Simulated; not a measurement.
# CH$_{3}$FNO (charge −1): single-point calculation

- system: CH$_{3}$FNO, charge −1
- method: RKS wB97M-V/def2-TZVPPD

The geometry comes from this level: PBE0-D4/def2-TZVPD.

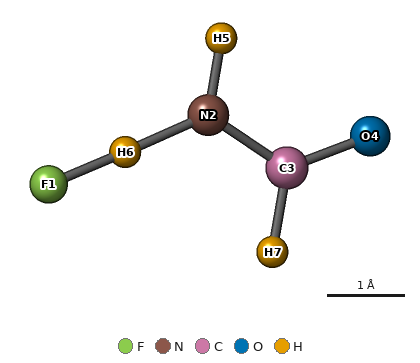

*The structure as given in the input (ball-and-stick view, seen at a tilt; atoms are numbered from 1 in the order of the input).*

Bond lengths as drawn: C–H 1.11 Å, C–N 1.32 Å, C–O 1.24 Å, F–H 1.15 Å and H–N 1.01 to 1.26 Å.

Summary:

| quantity | value |
| --- | --- |
| outcome | converged |
| total energy | −7342.7850 eV |
| SCF solution under orbital rotations | stable |
| hardware | 4 threads of Arm Neoverse V1, 23 GiB of memory available, shared host |
| wall time | 4.2 s (CPU time 16 s) |
| peak memory | 0.5 GiB |

Input file:
```yaml
crystal:
  periodic: [false, false, false]
  atoms:
    - {symbol: F, position_ang: [-0.558035, -0.951426, -2.176006]}
    - {symbol: N, position_ang: [-0.474414, 0.010012, 0.035492]}
    - {symbol: C, position_ang: [0.612554, 0.317363, 0.714803]}
    - {symbol: O, position_ang: [0.709576, 0.810925, 1.848230]}
    - {symbol: H, position_ang: [-1.320907, 0.224414, 0.550730]}
    - {symbol: H, position_ang: [-0.507727, -0.492233, -1.120014]}
    - {symbol: H, position_ang: [1.538952, 0.080946, 0.146766]}
basis:
  gaussian: {orbitals: "def2-TZVPPD.json"}
total_charge: -1
hamiltonian: {xc: {name: wB97M-V}}
```

Launched with:
```bash
dft run in.yaml --threads 4 --pin off --events-out ev --progress --plain --max-ram 9574MiB
```

Log:
```
Functional definition: wB97M-V
  name "wB97M-V"
  cite "Mardirossian & Head-Gordon, J. Chem. Phys. 144, 214110 (2016) doi:10.1063/1.4952647"
  cite "Becke, J. Chem. Phys. 107, 8554 (1997) doi:10.1063/1.475007"
  cite "Vydrov & Van Voorhis, J. Chem. Phys. 133, 244103 (2010) doi:10.1063/1.3521275"
  # Of w^i u^j: cxij and so on, Table III.
  parameter omega = 0.3/bohr
  parameter cx = 0.15
  parameter cx01 = 1.007
  parameter cx10 = 0.259
  parameter css00 = 0.443
  parameter css04 = -1.437
  parameter css10 = -4.535
  parameter css20 = -3.390
  parameter css43 = 4.278
  parameter cos00 = 1.000
  parameter cos10 = 1.358
  parameter cos20 = 2.924
  parameter cos21 = -8.812
  parameter cos60 = -1.390
  parameter cos61 = 9.142
  parameter b = 6.0
  parameter c = 0.01
  gx(w, u) = 1 - cx + cx01*u + cx10*w
  gss(w, u) = css00 + css04*u^4 + css10*w + css20*w^2 + css43*w^4*u^3
  gos(w, u) = cos00 + cos10*w + (cos20 + cos21*u)*w^2 + (cos60 + cos61*u)*w^6
  exchange = spin_sum(e_x_unif_sr(omega)*gx(b97_w, b97_u_x)) + cx*exact_x_sr(omega) + exact_x_lr(omega)
  correlation = spin_sum(e_c_pw_mod_same_spin*gss(b97_w, b97_u_same))
      + integral(e_c_pw_mod_opposite_spin*gos(b97_w_opposite, b97_u_opposite)) + vv10(b, c)
911 factors; their error is unknown
268 factors; integrals over basis functions are off by at most 2.5e-5 eV
mean field evaluation 1: about -7340.6729 eV, gradient 3.3e1 eV
mean field evaluation 2: about -7340.6801 eV, gradient 3.7e1 eV
mean field evaluation 4: about -7342.7614 eV, gradient 2.7e0 eV
mean field evaluation 8: about -7342.7849 eV, gradient 8.0e-2 eV
mean field evaluation 16: about -7342.7850 eV, gradient 3.0e-5 eV
mean field -7342.78495576 eV, -269.8423700059 hartree, gradient 3.0e-5 eV, S^2 0.000000; 0 other end points of the search recorded, 0 dependent functions left out
reference -7342.78501678 eV, -269.8423722481 hartree; 17, 17 occupied and 188, 188 virtual orbitals, 911 factors
Total energy: -7342.78501678 eV, -269.8423722481 hartree
```
